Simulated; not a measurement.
# AlN: one atom moved over a plane

Aim: for AlN, map the energy of atom 2 (N) over a plane.

Program: an electronic-structure code. Level of theory: DFT PBE, scalar-relativistic, plane waves, PAW. These are calculated values, not measurements.

## 1. Starting point

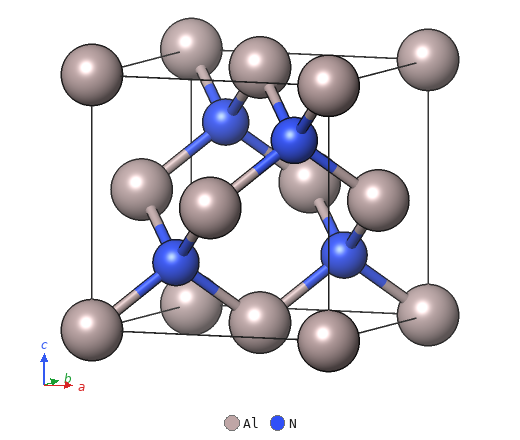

Start, viewed slightly off an axis; aluminium light grey, nitrogen blue. Atoms on the faces are drawn again on the opposite ones. The cell drawn here is the conventional one.

Structure file:

```cif
data_structure
_symmetry_space_group_name_H-M 'P 1'
_symmetry_Int_Tables_number 1
_cell_length_a 3.0886
_cell_length_b 3.0886
_cell_length_c 3.0886
_cell_angle_alpha 60.000
_cell_angle_beta 60.000
_cell_angle_gamma 60.000
_cell_volume 20.83
loop_
_atom_site_label
_atom_site_type_symbol
_atom_site_fract_x
_atom_site_fract_y
_atom_site_fract_z
_atom_site_occupancy
Al1 Al 0.00000 0.00000 0.00000 1
N1 N 0.75000 0.75000 0.75000 1
```

Source of the structure: the Materials Project (structure only).

## 2. Quick check of gap, pressure and forces

input.yaml

```yaml
crystal:
  lattice:
    - [0.0, 2.1839935596, 2.1839935596]
    - [2.1839935596, 0.0, 2.1839935596]
    - [2.1839935596, 2.1839935596, 0.0]
  atoms:
    - { symbol: Al, position: [0.0, 0.0, 0.0] }
    - { symbol: "N", position: [0.75, 0.75, 0.75] }
basis:
  ecutwfc: 420
kpoints:
  mp_grid: { grid: [8, 8, 8] }
hamiltonian:
  xc: pbe
scf:
  occupations: { method: gaussian, width: 0.1 }
output:
  forces: true
  stress: true
  eigenvalues: true
```

What it wrote:

```text
[... 33 lines left out ...]
SCF 1 converged in 6 iterations: F = -924.203290 eV  dr2 = 3.26e-12
SCF converged after 6 iterations
Free energy (F): -924.203290 eV
Harris-Foulkes:  -924.203290 eV  (|F-HF|=2.39e-12)
Internal energy: -924.203290 eV  (E = F + TS)
E sigma→0 (E₀):  -924.203290 eV
Fermi energy:    8.633701 eV
--- Per-component energies (eV) ---
  E_band       = 15.388935
  E_kinetic    = 159.511693
  E_local      = -222.794066  (includes V_loc(G=0)·N_el)
  E_nonlocal   = 55.522246
  E_hartree    = 77.213324
  E_xc         = -101.853190
  E_vxc        = -107.979936  (∫ρ·V_xc dr)
  E_paw        = -595.199840  (= ΣΔE_a)
  E_vpaw       = -23.297747  (= ΣTr[D̂ρ^β])
  E_aug_tail   = 0.000098  (compensation charges beyond the density's cutoff)
  E_ewald      = -296.603555
  E_smearing   = -0.000000  (= −TS)
  E_closure    = -0.000000  (closes the sum)
  Σ components = -924.203290   (vs F -924.203290, Δ=0.00e0)
--- Forces (eV/Å), atoms counted from 1 ---
  atom   1  Al    -0.00000000     0.00000000     0.00000000
  atom   2  N      0.00000000    -0.00000000    -0.00000000
  max |Σ_I F_I| component: 1.67e-16 eV/Å
--- Stress (GPa, compression-positive) ---
        4.854765      -0.000000       0.000000
        0.000000       4.854765       0.000000
       -0.000000       0.000000       4.854765
  P = ⅓ Tr σ = 4.8548 GPa (48.548 kbar)
--- Band table (eV; the first three rows and the last of 29) ---
  k-point 0: bands = ["-7.9969", "6.9708", "6.9708", "6.9708", "11.1570", "19.5523", "19.5523", "19.5523"]
  k-point 1: bands = ["-7.7700", "5.7925", "6.8930", "6.8930", "12.1013", "18.9771", "19.7220", "19.7220"]
  k-point 2: bands = ["-7.1479", "3.7158", "6.7170", "6.7170", "13.4241", "17.9532", "19.3028", "19.3028"]
  k-point 28: bands = ["-5.2636", "3.1992", "3.5420", "4.2864", "13.0148", "18.3866", "18.9508", "19.1487"]
```

Wall time 0.62 s (1 thread of an Arm CPU, shared host); peak memory 0.25 GiB.

The cell is taken as given, not relaxed at this level.

## 3. Zero of the scan

input.yaml: that of step 2 with these lines changed.

```diff
@@ -11,3 +11,3 @@
 kpoints:
-  mp_grid: { grid: [8, 8, 8] }
+  mp_grid: { grid: [10, 10, 10] }
 hamiltonian:
@@ -15,3 +15,3 @@
 scf:
-  occupations: { method: gaussian, width: 0.1 }
+  occupations: { method: gaussian, width: 0.05 }
 output:
```

What it wrote:

```text
Warning: RAYON_NUM_THREADS=1 ignored (pool sized by the plan → 1); use --threads N
Engine: dft, aarch64-unknown-linux-gnu
Pseudopotentials: kind: paw
Pseudopotential: Al, paw, valence charge 3, recommended cutoff 420 eV (normal), Al.paw
Pseudopotential: N, paw, valence charge 5, recommended cutoff 420 eV (normal), N.paw
Functional definition: PBE
  parameter kappa = 0.804
  parameter beta = 0.06672455060314922
  exchange = pbe_x(kappa = kappa, mu = beta*pi^2/3)
  correlation = pbe_c(beta = beta)
Crystal: 2 atoms, lattice volume = 20.835 Å³
Basis set: ecut = 420 eV, 411 PW (Γ), exchange–correlation on 48×48×48 points (8 copies of the dense FFT grid, shifted against one another)
Bands: 8, of which v1, the nominal top of the filled ones, is band 4 counted from 1 (3 counted from 0)
Symmetry: 24 space group operations
Space group: F-43m (ITA 216), of the structure as read, at distance tolerance 2.8e-5 Å
k-points: 47 of 1000 (time reversal used)
Non-local potential: Al, projectors of the file, l = 0: 2, l = 1: 2, l = 2: 1
Non-local potential: N, projectors of the file, l = 0: 2, l = 1: 2, l = 2: 1
PAW form: soft (Blöchl's): semilocal exchange-correlation on the pseudo side does not see the compensation charge
PAW one-centre angular grid: Al, 110 points (default); XC on 64 Gauss nodes
PAW one-centre angular grid: N, 110 points (default); XC on 64 Gauss nodes
Initial density: superposition of atomic densities (neutral atoms: chi_scale 0, normalization atom), corrected by the library's trained network
Initial wavefunctions: pseudopotential atomic-orbital guess
Functional: x = pbe(κ = 0.804, μ = 0.2195149727645171), c = pbe(β = 0.06672455060314922)
SCF iter   1: F=—  HF=-924.203291 eV  |F-HF|=—  |Δ(HF+E_count)|=         —  Δρ=7.22e-4  dr2=3.39e-5  ethr=1.77e-3  ⟨swp⟩=4.6  Hψ=2731  notcnv=0
preconditioner: auto → none  [insulator: Δε(μ)=3.327 eV  Ē_g=15.405 eV  σ=0.050 eV  W_gap=1.00  n_scr=0 (ndim 8)  ℏωp=23.0 eV  f_vac=0.000  D(μ)=0.00/eV (n_scr^D=0)  ε∞_Penn≈3.2]
SCF iter   2: F=—  HF=-924.203445 eV  |F-HF|=—  |Δ(HF+E_count)|=   1.54e-4  Δρ=3.45e-4  dr2=8.18e-6  ethr=4.24e-7  ⟨swp⟩=2.5  Hψ=940  notcnv=0
SCF iter   3: F=—  HF=-924.203480 eV  |F-HF|=—  |Δ(HF+E_count)|=   3.54e-5  Δρ=1.78e-4  dr2=4.50e-6  ethr=1.02e-7  ⟨swp⟩=2.0  Hψ=564  notcnv=0
iter 4 did not close the SCF: its close was put off for the readings that it lacked (scf_convergence_deferred on its scf_iter line)
SCF iter   4: F=-924.203481 eV  HF=-924.203481 eV  |F-HF|=1.18e-7  |Δ(HF+E_count)|=   8.01e-7  Δρ=2.27e-5  dr2=3.33e-8  ethr=5.63e-8  ⟨swp⟩=2.6  Hψ=551  notcnv=0
iter 5 did not close the SCF: its close was put off for the readings that it lacked (scf_convergence_deferred on its scf_iter line)
SCF iter   5: F=-924.203481 eV  HF=-924.203481 eV  |F-HF|=2.08e-9  |Δ(HF+E_count)|=   1.25e-7  Δρ=3.62e-6  dr2=7.68e-10  ethr=4.16e-10  ⟨swp⟩=2.0  Hψ=539  notcnv=0
SCF iter   6: F=-924.203481 eV  HF=-924.203481 eV  |F-HF|=2.84e-12  |Δ(HF+E_count)|=   2.31e-9  Δρ=1.98e-7  dr2=3.76e-12  ethr=9.61e-12  ⟨swp⟩=1.0  Hψ=1126  notcnv=0
SCF 1 converged in 6 iterations: F = -924.203481 eV  dr2 = 3.76e-12
SCF converged after 6 iterations
Free energy (F): -924.203481 eV
Harris-Foulkes:  -924.203481 eV  (|F-HF|=2.84e-12)
Internal energy: -924.203481 eV  (E = F + TS)
E sigma→0 (E₀):  -924.203481 eV
Fermi energy:    8.633592 eV
--- Per-component energies (eV) ---
  E_band       = 15.387582
  E_kinetic    = 159.509256
  E_local      = -222.792416  (includes V_loc(G=0)·N_el)
  E_nonlocal   = 55.523958
  E_hartree    = 77.212023
  E_xc         = -101.852754
  E_vxc        = -107.979368  (∫ρ·V_xc dr)
  E_paw        = -595.200091  (= ΣΔE_a)
  E_vpaw       = -23.298000  (= ΣTr[D̂ρ^β])
  E_aug_tail   = 0.000098  (compensation charges beyond the density's cutoff)
  E_ewald      = -296.603555
  E_smearing   = -0.000000  (= −TS)
  E_closure    = 0.000000  (closes the sum)
  Σ components = -924.203481   (vs F -924.203481, Δ=0.00e0)
--- Forces (eV/Å), atoms counted from 1 ---
  atom   1  Al    -0.00000000     0.00000000     0.00000000
  atom   2  N      0.00000000    -0.00000000    -0.00000000
  max |Σ_I F_I| component: 2.22e-16 eV/Å
--- Stress (GPa, compression-positive) ---
        4.863632       0.000000       0.000000
        0.000000       4.863632       0.000000
       -0.000000       0.000000       4.863632
  P = ⅓ Tr σ = 4.8636 GPa (48.636 kbar)
--- Band table (eV; the first three rows and the last of 47) ---
  k-point 0: bands = ["-7.9970", "6.9706", "6.9706", "6.9706", "11.1569", "19.5523", "19.5523", "19.5523"]
  k-point 1: bands = ["-7.8508", "6.1603", "6.9195", "6.9195", "11.8193", "19.1625", "19.6846", "19.6846"]
  k-point 2: bands = ["-7.4349", "4.5584", "6.7916", "6.7916", "12.9472", "18.3566", "19.6052", "19.6052"]
  k-point 46: bands = ["-5.2691", "2.9046", "3.8834", "4.3581", "12.6916", "17.8317", "19.3507", "19.6050"]
```

Wall time 0.84 s (1 thread of an Arm CPU, shared host); peak memory 0.25 GiB.

The reference gives a free energy of -924.2035 eV, pressure 4.86 GPa, largest force 0.000 eV/Å and gap on the mesh 3.33 eV.

## 4. Setting up one atom moved over a plane

Atom 2 (N) is moved by p along (1.000, 0.000, 0.000) and q along (0.000, 0.000, 1.000) (Å), all else fixed; its images in the other cells move with it. Points alike by symmetry are run once.

## 5. p = -0.300, q = -0.300

input.yaml: that of step 3 with these lines changed.

```diff
@@ -7,3 +7,3 @@
     - { symbol: Al, position: [0.0, 0.0, 0.0] }
-    - { symbol: "N", position: [0.75, 0.75, 0.75] }
+    - { symbol: "N", position: [0.75, 0.6126369576, 0.75] }
 basis:
```

What it wrote, shortened:

```text
Warning: RAYON_NUM_THREADS=1 ignored (pool sized by the plan → 1); use --threads N
[...]
Pseudopotentials: kind: paw
Pseudopotential: Al, paw, valence charge 3, recommended cutoff 420 eV (normal), Al.paw
Pseudopotential: N, paw, valence charge 5, recommended cutoff 420 eV (normal), N.paw
Functional definition: PBE
[...]
Crystal: 2 atoms, lattice volume = 20.835 Å³
Basis set: ecut = 420 eV, 411 PW (Γ), exchange–correlation on 48×48×48 points (8 copies of the dense FFT grid, shifted against one another)
Bands: 8, of which v1, the nominal top of the filled ones, is band 4 counted from 1 (3 counted from 0)
Symmetry: 2 space group operations
Space group: Cm (ITA 8), of the structure as read, at distance tolerance 2.8e-5 Å
k-points: 282 of 1000 (time reversal used)
[...]
SCF iter   1: F=—  HF=-922.688033 eV  |F-HF|=—  |Δ(HF+E_count)|=         —  Δρ=2.23e-3  dr2=5.64e-4  ethr=1.77e-3  ⟨swp⟩=5.3  Hψ=16968  notcnv=0
[...]
SCF iter   6: F=-922.688526 eV  HF=-922.688526 eV  |F-HF|=2.23e-10  |Δ(HF+E_count)|=   3.89e-8  Δρ=2.82e-6  dr2=7.46e-10  ethr=2.21e-10  ⟨swp⟩=1.6  Hψ=6916  notcnv=0
[...]
SCF converged after 6 iterations
Free energy (F): -922.688526 eV
[...]
E sigma→0 (E₀):  -922.688526 eV
Fermi energy:    8.972447 eV
[...]
--- Forces (eV/Å), atoms counted from 1 ---
  atom   1  Al    -5.68027765     6.29834893    -5.68027765
  atom   2  N      5.68026095    -6.29833066     5.68026095
[...]
--- Stress (GPa, compression-positive) ---
       19.939789     -32.521111      23.676673
      -32.521266      47.829277     -32.521266
       23.676673     -32.521111      19.939789
  P = ⅓ Tr σ = 29.2363 GPa (292.363 kbar)
--- Band table (eV; the first three rows and the last of 282) ---
  k-point 0: bands = ["-8.0442", "5.9172", "6.9045", "7.7849", "10.7843", "19.4436", "19.6093", "19.8606"]
[...]
```

Run time: 3.8 s. Hardware: 1 thread of an Arm CPU, shared host; peak memory 0.34 GiB.

## 6. At p = -0.300, q = 0.000

input.yaml: that of step 5 with these lines changed.

```diff
@@ -7,3 +7,3 @@
     - { symbol: Al, position: [0.0, 0.0, 0.0] }
-    - { symbol: "N", position: [0.75, 0.6126369576, 0.75] }
+    - { symbol: "N", position: [0.8186815212, 0.6813184788, 0.6813184788] }
 basis:
```

What it wrote, shortened:

```text
Warning: RAYON_NUM_THREADS=1 ignored (pool sized by the plan → 1); use --threads N
[...]
Pseudopotentials: kind: paw
Pseudopotential: Al, paw, valence charge 3, recommended cutoff 420 eV (normal), Al.paw
Pseudopotential: N, paw, valence charge 5, recommended cutoff 420 eV (normal), N.paw
Functional definition: PBE
[...]
Crystal: 2 atoms, lattice volume = 20.835 Å³
Basis set: ecut = 420 eV, 411 PW (Γ), exchange–correlation on 48×48×48 points (8 copies of the dense FFT grid, shifted against one another)
Bands: 8, of which v1, the nominal top of the filled ones, is band 4 counted from 1 (3 counted from 0)
Symmetry: 4 space group operations
Space group: Imm2 (ITA 44), of the structure as read, at distance tolerance 2.8e-5 Å
k-points: 171 of 1000 (time reversal used)
[...]
SCF iter   1: F=—  HF=-923.574184 eV  |F-HF|=—  |Δ(HF+E_count)|=         —  Δρ=1.41e-3  dr2=1.82e-4  ethr=1.77e-3  ⟨swp⟩=5.0  Hψ=10153  notcnv=0
[...]
SCF iter   6: F=-923.574497 eV  HF=-923.574497 eV  |F-HF|=6.49e-10  |Δ(HF+E_count)|=   1.93e-8  Δρ=2.06e-6  dr2=3.22e-10  ethr=7.73e-11  ⟨swp⟩=1.7  Hψ=4187  notcnv=0
[...]
SCF converged after 6 iterations
Free energy (F): -923.574497 eV
[...]
E sigma→0 (E₀):  -923.574497 eV
Fermi energy:    8.912163 eV
[...]
--- Forces (eV/Å), atoms counted from 1 ---
  atom   1  Al    -3.99525103     0.00000000    -0.00000000
  atom   2  N      3.99525085    -0.00000000     0.00000000
[...]
--- Stress (GPa, compression-positive) ---
        3.767983       0.000000      -0.000000
        0.000000      21.378287     -23.896585
       -0.000000     -23.896585      21.378287
  P = ⅓ Tr σ = 15.5082 GPa (155.082 kbar)
--- Band table (eV; the first three rows and the last of 171) ---
  k-point 0: bands = ["-8.0283", "6.1297", "7.0277", "7.6103", "10.9434", "19.4759", "19.5963", "19.6766"]
[...]
```

Wall time 2.4 s (1 thread of an Arm CPU, shared host); peak memory 0.3 GiB.

## 7. At p = -0.300, q = -0.150

input.yaml: that of step 6 with these lines changed.

```diff
@@ -7,3 +7,3 @@
     - { symbol: Al, position: [0.0, 0.0, 0.0] }
-    - { symbol: "N", position: [0.8186815212, 0.6813184788, 0.6813184788] }
+    - { symbol: "N", position: [0.7843407606, 0.6469777182, 0.7156592394] }
 basis:
```

What it wrote, shortened:

```text
Warning: RAYON_NUM_THREADS=1 ignored (pool sized by the plan → 1); use --threads N
[...]
Pseudopotentials: kind: paw
Pseudopotential: Al, paw, valence charge 3, recommended cutoff 420 eV (normal), Al.paw
Pseudopotential: N, paw, valence charge 5, recommended cutoff 420 eV (normal), N.paw
Functional definition: PBE
[...]
Crystal: 2 atoms, lattice volume = 20.835 Å³
Basis set: ecut = 420 eV, 411 PW (Γ), exchange–correlation on 48×48×48 points (8 copies of the dense FFT grid, shifted against one another)
Bands: 8, of which v1, the nominal top of the filled ones, is band 4 counted from 1 (3 counted from 0)
Symmetry: 1 space group operations
Space group: P1 (ITA 1), of the structure as read, at distance tolerance 2.8e-5 Å
k-points: 504 of 1000 (time reversal used)
[...]
SCF iter   1: F=—  HF=-923.346430 eV  |F-HF|=—  |Δ(HF+E_count)|=         —  Δρ=1.61e-3  dr2=2.72e-4  ethr=1.77e-3  ⟨swp⟩=5.0  Hψ=29996  notcnv=0
[...]
SCF iter   6: F=-923.346770 eV  HF=-923.346770 eV  |F-HF|=8.51e-10  |Δ(HF+E_count)|=   2.42e-8  Δρ=2.32e-6  dr2=3.72e-10  ethr=1.18e-10  ⟨swp⟩=1.8  Hψ=12301  notcnv=0
[...]
SCF converged after 6 iterations
Free energy (F): -923.346770 eV
[...]
E sigma→0 (E₀):  -923.346770 eV
Fermi energy:    8.937181 eV
[...]
--- Forces (eV/Å), atoms counted from 1 ---
  atom   1  Al    -4.41951445     2.98677170    -3.00924278
  atom   2  N      4.41950813    -2.98677193     3.00924107
[...]
--- Stress (GPa, compression-positive) ---
        7.873198     -14.881383      12.289089
      -14.880798      28.085420     -26.311594
       12.288524     -26.311325      21.185012
  P = ⅓ Tr σ = 19.0479 GPa (190.479 kbar)
--- Band table (eV; the first three rows and the last of 504) ---
  k-point 0: bands = ["-8.0331", "6.0724", "6.9726", "7.6752", "10.9032", "19.4783", "19.5599", "19.7528"]
[...]
```

It took 6.7 s on 1 thread of an Arm CPU, shared host; peak memory 0.39 GiB.

## 8. p = -0.150, q = 0.000

input.yaml: that of step 7 with these lines changed.

```diff
@@ -7,3 +7,3 @@
     - { symbol: Al, position: [0.0, 0.0, 0.0] }
-    - { symbol: "N", position: [0.7843407606, 0.6469777182, 0.7156592394] }
+    - { symbol: "N", position: [0.7843407606, 0.7156592394, 0.7156592394] }
 basis:
```

What it wrote, shortened:

```text
[...]
SCF converged after 6 iterations
Free energy (F): -924.040666 eV
[...]
E sigma→0 (E₀):  -924.040666 eV
Fermi energy:    8.803390 eV
[...]
--- Forces (eV/Å), atoms counted from 1 ---
  atom   1  Al    -2.14612770     0.00000000    -0.00000000
  atom   2  N      2.14612831    -0.00000000     0.00000000
[...]
--- Stress (GPa, compression-positive) ---
        4.667132       0.000000      -0.000000
        0.000000       9.083682     -11.004410
       -0.000000     -11.004410       9.083682
  P = ⅓ Tr σ = 7.6115 GPa (76.115 kbar)
--- Band table (eV; the first three rows and the last of 171) ---
  k-point 0: bands = ["-8.0056", "6.5523", "6.9834", "7.3328", "11.1028", "19.5053", "19.5808", "19.5928"]
[...]
```

Wall time 2.4 s (1 thread of an Arm CPU, shared host); peak memory 0.3 GiB.

## 9. At p = -0.150, q = -0.150

input.yaml: that of step 8 with these lines changed.

```diff
@@ -7,3 +7,3 @@
     - { symbol: Al, position: [0.0, 0.0, 0.0] }
-    - { symbol: "N", position: [0.7843407606, 0.7156592394, 0.7156592394] }
+    - { symbol: "N", position: [0.75, 0.6813184788, 0.75] }
 basis:
```

What it wrote, shortened:

```text
Warning: RAYON_NUM_THREADS=1 ignored (pool sized by the plan → 1); use --threads N
[...]
Pseudopotentials: kind: paw
Pseudopotential: Al, paw, valence charge 3, recommended cutoff 420 eV (normal), Al.paw
Pseudopotential: N, paw, valence charge 5, recommended cutoff 420 eV (normal), N.paw
Functional definition: PBE
[...]
Crystal: 2 atoms, lattice volume = 20.835 Å³
Basis set: ecut = 420 eV, 411 PW (Γ), exchange–correlation on 48×48×48 points (8 copies of the dense FFT grid, shifted against one another)
Bands: 8, of which v1, the nominal top of the filled ones, is band 4 counted from 1 (3 counted from 0)
Symmetry: 2 space group operations
Space group: Cm (ITA 8), of the structure as read, at distance tolerance 2.8e-5 Å
k-points: 282 of 1000 (time reversal used)
[...]
SCF iter   1: F=—  HF=-923.861157 eV  |F-HF|=—  |Δ(HF+E_count)|=         —  Δρ=1.07e-3  dr2=9.83e-5  ethr=1.77e-3  ⟨swp⟩=4.8  Hψ=16628  notcnv=0
[...]
SCF iter   6: F=-923.861413 eV  HF=-923.861413 eV  |F-HF|=4.69e-10  |Δ(HF+E_count)|=   1.78e-8  Δρ=1.66e-6  dr2=1.93e-10  ethr=6.64e-11  ⟨swp⟩=1.6  Hψ=6846  notcnv=0
[...]
SCF converged after 6 iterations
Free energy (F): -923.861413 eV
[...]
E sigma→0 (E₀):  -923.861413 eV
Fermi energy:    8.862736 eV
[...]
--- Forces (eV/Å), atoms counted from 1 ---
  atom   1  Al    -2.36449330     1.42504415    -2.36449330
  atom   2  N      2.36449651    -1.42504924     2.36449651
[...]
--- Stress (GPa, compression-positive) ---
        8.880705     -12.097505       6.413967
      -12.097199      13.928724     -12.097199
        6.413967     -12.097505       8.880705
  P = ⅓ Tr σ = 10.5634 GPa (105.634 kbar)
--- Band table (eV; the first three rows and the last of 282) ---
  k-point 0: bands = ["-8.0133", "6.3969", "6.9558", "7.4714", "11.0523", "19.5169", "19.5244", "19.6653"]
[...]
```

Wall time 3.7 s (1 thread of an Arm CPU, shared host); peak memory 0.34 GiB.

## 10. Results of the scan

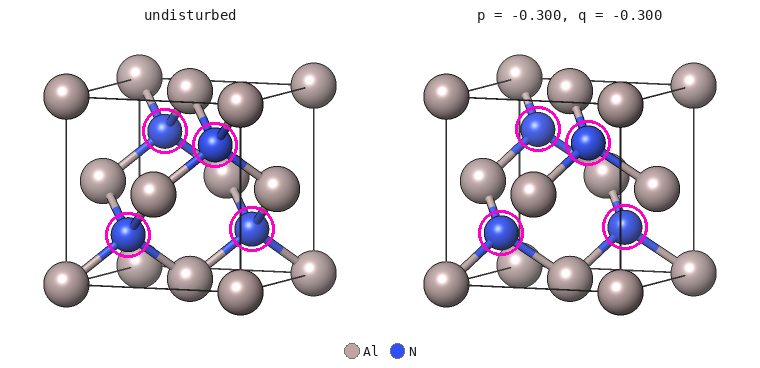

The undisturbed cell and the costliest point of the scan, at one scale, with neighbouring cells. Atom 2 and its images are ringed.

Energy above the undisturbed cell in eV/cell; points alike by symmetry are filled in, and a dash was not computed:

```
 p \ q  -0.300  -0.150  0.000  0.150  0.300
-0.300   1.515   0.857  0.629  0.857  1.515
-0.150   0.857   0.342  0.163  0.342  0.857
 0.000   0.629   0.163  0.000  0.163  0.629
 0.150   0.857   0.342  0.163  0.342  0.857
 0.300   1.515   0.857  0.629  0.857  1.515
```

Pressure in GPa:

| p \ q | -0.300 | -0.150 | 0.000 | 0.150 | 0.300 |
| --- | --- | --- | --- | --- | --- |
| -0.300 | 29.2 | 19.0 | 15.5 | 19.0 | 29.2 |
| -0.150 | 19.0 | 10.6 | 7.6 | 10.6 | 19.0 |
| 0.000 | 15.5 | 7.6 | 4.9 | 7.6 | 15.5 |
| 0.150 | 19.0 | 10.6 | 7.6 | 10.6 | 19.0 |
| 0.300 | 29.2 | 19.0 | 15.5 | 19.0 | 29.2 |

Gap on the mesh in eV:

```
 p \ q  -0.300  -0.150  0.000  0.150  0.300
-0.300    2.38    2.52   2.60   2.52   2.38
-0.150    2.52    2.78   2.94   2.78   2.52
 0.000    2.60    2.94   3.33   2.94   2.60
 0.150    2.52    2.78   2.94   2.78   2.52
 0.300    2.38    2.52   2.60   2.52   2.38
```

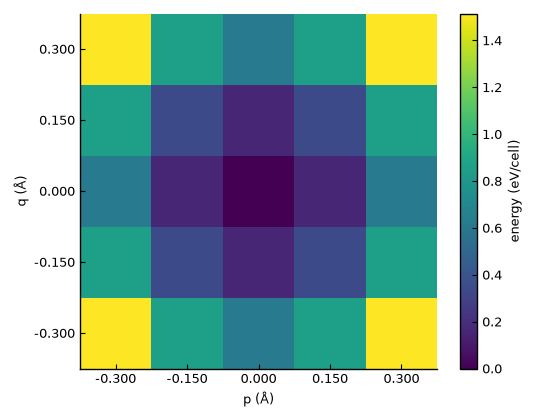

The energy map; blank cells were not computed.

## 11. Summary of results

```
                         quantity                                       value
                    highest point  1.515 eV/cell at (p, q) = (-0.300, -0.300)
lowest point away from the origin            0.163 eV/cell at (-0.150, 0.000)
```

The undisturbed cell is the lowest computed point. Read as harmonic, the points at ±0.150 Å give force constants of 14.47 eV/Å² along p and 14.47 eV/Å² along q, so the site is nearly isotropic in this plane. The gap on the mesh runs from 2.38 to 3.33 eV over the map.

The gaps are Kohn-Sham values of a semilocal functional, not quasiparticle or optical gaps. Such gaps usually fall short of the measured ones.
